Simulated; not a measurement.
# P on the Zn site in ZnO: how the atoms around it move

P on the Zn site in ZnO, a crystal with space group P6₃mc: charge state +2, in a supercell of 72 atoms whose total spin moment was set to 1 μB. The atoms were relaxed with r²SCAN.

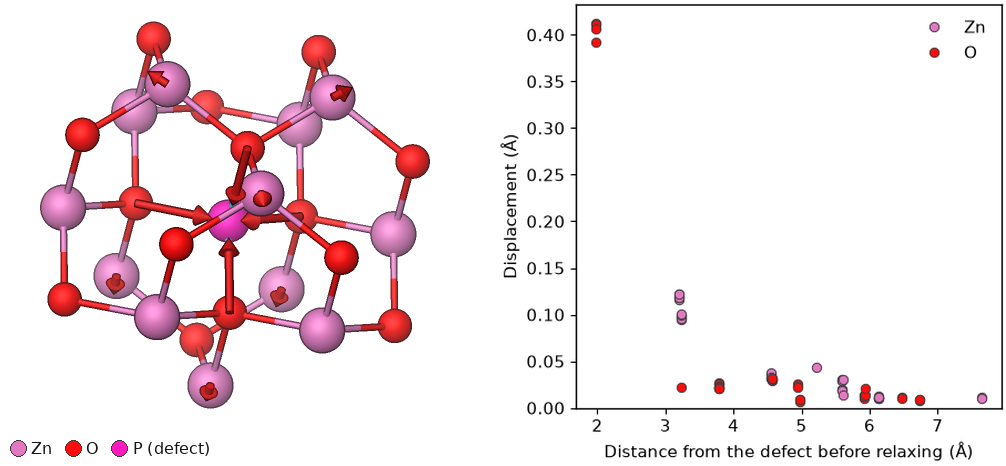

Left: the surroundings of the defect before relaxing, with arrows 4 times as long as the displacements. Right: how far each other atom moves.

The nearest neighbours of the P atom are four O. Their distance from it shrinks from 1.97 to 1.57 Å on average. The largest displacement of another atom is 0.41 Å; beyond 4.9 Å, half the shortest distance between a defect and its periodic image, no atom moves by more than 0.05 Å.

Measured cost: 12 min on 4 threads of Arm Neoverse V1, shared host (relaxation of atoms, r2SCAN, spin-polarised, Zn35PO36, 72 atoms, charge +2, k-mesh 1×1×1, cutoff 500 eV).
